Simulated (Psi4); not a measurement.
**A workflow on O2 (oxygen)**

Wanted: a structure relaxation (UTPSS-D3(BJ)/cc-pVTZ), then the harmonic vibrations, then a single-point energy (UCCSD(T)/def2-TZVP) of O2 (oxygen). 

The calculation is run with Psi4 1.11.

**The experiment to reproduce.**

Huber and Herzberg, Constants of Diatomic Molecules quotes, for the gas: bond length 1.20752 Å; harmonic wavenumber 1580.19 cm⁻¹.

The runs below are set against these values where they give the same quantity.

### 1 Starting point

O2: 2 atoms, total charge 0, spin state triplet. As SMILES, `O=O`. The coordinates come from a GFN2-xTB relaxation. The run starts from this shape.

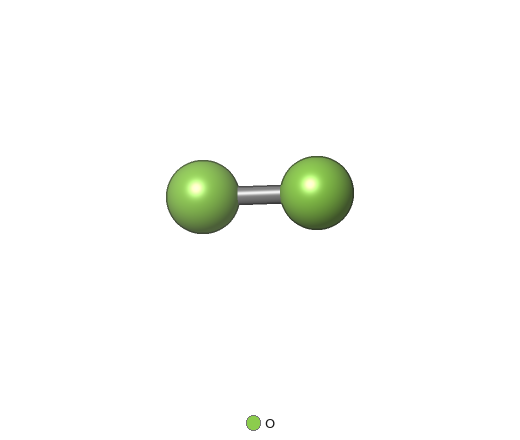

The structure, seen from a chosen angle (oxygen green).

### 2 A geometry optimisation at UTPSS-D3(BJ)/cc-pVTZ (density fitting) (run 1)

Input file job.in:

```
memory 1600 mb

molecule {
  0 3
  O      0.516930    -0.167240     0.266250
  O     -0.516930     0.167240    -0.266250
  symmetry c1
}

set globals {
  basis        cc-pVTZ
  reference    uks
  geom_maxiter 60
}

optimize('tpss-d3bj')
print_variables()
```

On the command line:

```bash
psi4 job.in job.out -n 1
```

job.out:

```text
[...]
  Running in c1 symmetry.
[...]
  Nuclear repulsion =   27.987630519836703
[...]
  Multiplicity = 3
[...]
  Nalpha       = 9
  Nbeta        = 7
[...]
    Number of basis functions: 60
[...]
   @DF-UKS iter   1:  -150.38024311066545   -2.82767e-01   4.58488e-03 DIIS/ADIIS
[...]
   @DF-UKS iter   7:  -150.40408991514144   -4.88853e-12   5.90805e-10 DIIS
[...]
   @S^2 Observed:                2.005578750E+00
[...]
  @DF-UKS Final Energy:  -150.40408991514144
   => Energetics <=
    Nuclear Repulsion Energy =             27.7417830125353291
    One-Electron Energy =                -261.3905773336191487
    Two-Electron Energy =                 100.3036977716410263
    DFT Exchange-Correlation Energy =     -17.0586705015024656
    Empirical Dispersion Energy =          -0.0003228641961890
    VV10 Nonlocal Energy =                  0.0000000000000000
    Total Energy =                       -150.4040899151414408
[...]
  -Total Gradient:
     Atom            X                  Y                   Z
    ------   -----------------  -----------------  -----------------
       1       -0.000138619026    -0.000000000000    -0.000000000000
       2        0.000138619026    -0.000000000000    -0.000000000000
[...]
```

On the terminal:

```text
Optimizer: Optimization complete!
```

Wall time 29 s (1 thread of AMD EPYC 7R43 (Zen 3), shared host); peak memory 0.4 GiB.

The path in brief:

| step | energy from the first frame kept (eV) | largest force (eV/Å) |
| --- | --- | --- |
| 0 | 0.0000 | 0.7880 |
| 1 | -0.0039 | 0.1917 |
| 2 | -0.0042 | 0.0071 |

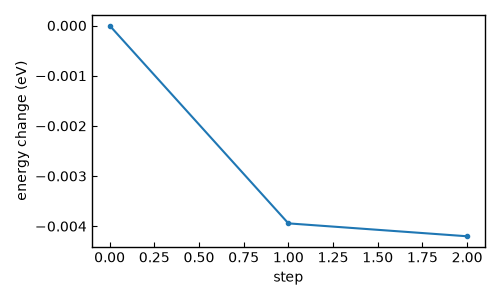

Energy along the run.

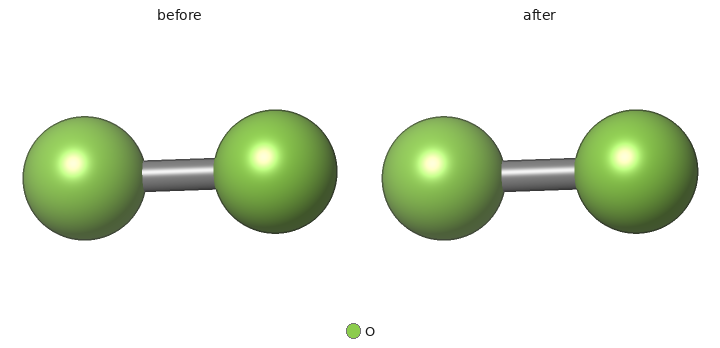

Before and after, at one scale.

After the run. Bond lengths: O1–O2 1.221 Å.

### 3 Vibrational wavenumbers at UTPSS-D3(BJ)/cc-pVTZ (density fitting) (run 2)

Input file o2.sdf:

```

     RDKit          3D

  2  1  0  0  0  0  0  0  0  0999 V2000
    0.5215   -0.1687    0.2686 O   0  0  0  0  0  0  0  0  0  0  0  0
   -0.5215    0.1687   -0.2686 O   0  0  0  0  0  0  0  0  0  0  0  0
  2  1  2  0
M  END
$$$$
```

Input file job.py:

```python
import psi4
from rdkit import Chem

psi4.set_memory(1600000000)
psi4.set_num_threads(1)
psi4.set_output_file('o2.out', False)

rd = Chem.SDMolSupplier('o2.sdf', removeHs=False, sanitize=False)[0]
xyz = rd.GetConformer().GetPositions()
atoms = '\n'.join(f'{a.GetSymbol()} {x:.4f} {y:.4f} {z:.4f}' for a, (x, y, z) in zip(rd.GetAtoms(), xyz))
geom = psi4.geometry('0 3\n' + atoms + '\nsymmetry c1')

psi4.set_options({
    'basis': 'cc-pVTZ',
    'reference': 'uks',
    't': 600.0,
    'rotational_symmetry_number': 2,
})

energy_value, wavefunction = psi4.frequency('TPSS-D3BJ2B', molecule=geom, return_wfn=True)
print('E =', round(energy_value, 9))
print('wavenumbers / cm^-1:', wavefunction.frequencies().np.round(1))
```

On the command line:

```bash
python job.py
```

o2.out:

```text
[...]
  Running in c1 symmetry.
[...]
  Nuclear repulsion =   27.742678827292838
[...]
  Multiplicity = 3
[...]
  Nalpha       = 9
  Nbeta        = 7
[...]
    Number of basis functions: 60
[...]
   @DF-UKS iter   1:  -150.38101080507943   -3.03828e-01   4.51946e-03 ADIIS/DIIS
[...]
   @DF-UKS iter   8:  -150.40408990432775   -1.70530e-13   8.73847e-10 DIIS
[...]
   @S^2 Observed:                2.005578555E+00
[...]
  @DF-UKS Final Energy:  -150.40408990432775
   => Energetics <=
    Nuclear Repulsion Energy =             27.7426706794409519
    One-Electron Energy =                -261.3922798949590174
    Two-Electron Energy =                 100.3045468416202368
    DFT Exchange-Correlation Energy =     -17.0587046661929342
    Empirical Dispersion Energy =          -0.0003228642369655
    VV10 Nonlocal Energy =                  0.0000000000000000
    Total Energy =                       -150.4040899043277477
[...]
  -Total Gradient:
     Atom            X                  Y                   Z
    ------   -----------------  -----------------  -----------------
       1       -0.000191880221     0.000000000000    -0.000000147059
       2        0.000191880221     0.000000000000     0.000000147059
[...]
  ==> Harmonic Vibrational Analysis <==
[...]
  Freq [cm^-1]                1544.1612
[...]
  IR activ [km/mol]             0.0000
[...]
  Total E_0, Enthalpy at 0 [K]                                                         -150.40057205 [Eh]
[...]
  Total H, Enthalpy at  600.00 [K]                                                     -150.39374391 [Eh]
[...]
  Total G, Gibbs energy at  600.00 [K]                                                 -150.44549469 [Eh]
[...]
```

Standard output:

```text
E = -150.404089904
wavenumbers / cm^-1: [1544.2]
```

It took 58 s on 1 thread of AMD EPYC 7R43 (Zen 3), shared host; peak memory 0.44 GiB.

### 4 A single-point energy at UCCSD(T)/def2-TZVP (run 3)

Input file job.inp:

```
memory 1600 mb

molecule {
  0 3
  O      0.98551296    -0.31883837     0.50759933
  O     -0.98551296     0.31883837    -0.50759933
  units bohr
}

set globals {
  basis def2-TZVP
  reference uhf
  scf_type pk
  num_frozen_docc 2
}

E, wfn = energy("ccsd(t)", return_wfn=True)
print_variables()
```

On the command line:

```bash
psi4 -i job.inp -o job.out -n 1
```

job.out:

```text
[...]
  Running in d2h symmetry.
[...]
  Nuclear repulsion =   27.741775399734863
[...]
  Multiplicity = 3
[...]
  Nalpha       = 9
  Nbeta        = 7
[...]
    Number of basis functions: 62
[...]
   @UHF iter   1:  -149.63565544400743   -7.74403e-01   1.19884e-02 ADIIS/DIIS
[...]
   @UHF iter  11:  -149.68066671920104   -2.27374e-13   1.33384e-09 DIIS
[...]
   @S^2 Observed:                2.046966235E+00
[...]
  @UHF Final Energy:  -149.68066671920104
   => Energetics <=
    Nuclear Repulsion Energy =             27.7417753997348626
    One-Electron Energy =                -261.0300487294064169
    Two-Electron Energy =                  83.6076066104705120
    Total Energy =                       -149.6806667192010423
  UHF NO Occupations:
  HONO-2 :    1B1u 1.9906742
  HONO-1 :    1B1g 1.0000000
[...]
 Multipole Moments:
 ------------------------------------------------------------------------------------
     Multipole            Electronic (a.u.)      Nuclear  (a.u.)        Total (a.u.)
 ------------------------------------------------------------------------------------
 L = 1.  Multiply by 2.5417464519 to convert [e a0] to [Debye]
 Dipole X            :          0.0000000            0.0000000            0.0000000
 Dipole Y            :          0.0000000            0.0000000            0.0000000
 Dipole Z            :          0.0000000            0.0000000            0.0000000
 Magnitude           :                                                    0.0000000
[...]
      * MP2 total energy                      = -150.115258977651678
[...]
      * CCSD total energy                     = -150.116767068569260
[...]
      * CCSD(T) total energy                     = -150.134758112820123
[...]
```

Wall time 12 s (1 thread of AMD EPYC 7R43 (Zen 3), shared host); peak memory 0.21 GiB.

### 5 Outcome

```
                                                                             quantity             value
                                 run 1, UTPSS-D3(BJ)/cc-pVTZ: total energy at the end     -150.40409 Eh
                                           run 1, UTPSS-D3(BJ)/cc-pVTZ: dipole moment            0.00 D
                      run 1, UTPSS-D3(BJ)/cc-pVTZ: HOMO energy (highest over α and β)          -6.93 eV
                       run 1, UTPSS-D3(BJ)/cc-pVTZ: LUMO energy (lowest over α and β)          -4.21 eV
                                             run 1, UTPSS-D3(BJ)/cc-pVTZ: bond length           1.221 Å
                                       run 1, UTPSS-D3(BJ)/cc-pVTZ: dispersion energy      -0.85 kJ/mol
                                                    run 1, UTPSS-D3(BJ)/cc-pVTZ: ⟨S²⟩             2.006
                                     run 2, UTPSS-D3(BJ)/cc-pVTZ: harmonic wavenumber         1544 cm⁻¹
                                       run 2, UTPSS-D3(BJ)/cc-pVTZ: zero-point energy        9.2 kJ/mol
  run 2, UTPSS-D3(BJ)/cc-pVTZ: ideal-gas entropy at 600 K (symmetry number 2 as used)  54.1 cal/(mol K)
                                              run 3, UCCSD(T)/def2-TZVP: total energy     -150.13476 Eh
run 3, UCCSD(T)/def2-TZVP: HOMO energy (Hartree–Fock orbitals) (highest over α and β)         -15.33 eV
 run 3, UCCSD(T)/def2-TZVP: LUMO energy (Hartree–Fock orbitals) (lowest over α and β)           2.65 eV
               run 3, UCCSD(T)/def2-TZVP: correlation energy (2 core orbitals frozen)        -454.1 mEh
                                            run 3, UCCSD(T)/def2-TZVP: (T) correction        -17.99 mEh
                         run 3, UCCSD(T)/def2-TZVP: ⟨S²⟩ of the reference determinant             2.047
                                             run 3, UCCSD(T)/def2-TZVP: T1 diagnostic             0.025
```

In words: The optimisation (run 1, UTPSS-D3(BJ)/cc-pVTZ) took 3 steps and changed the energy by -0.004 eV. The one mode (run 2, UTPSS-D3(BJ)/cc-pVTZ) is real, so the shape is a minimum at this level. At UTPSS-D3(BJ)/cc-pVTZ: The measured harmonic wavenumber is 1580 cm⁻¹ (Huber and Herzberg, Constants of Diatomic Molecules); the computed value is 36 cm⁻¹ (2.3 %) too low. The triples (run 3, UCCSD(T)/def2-TZVP) make up 4.0 % of the correlation energy.
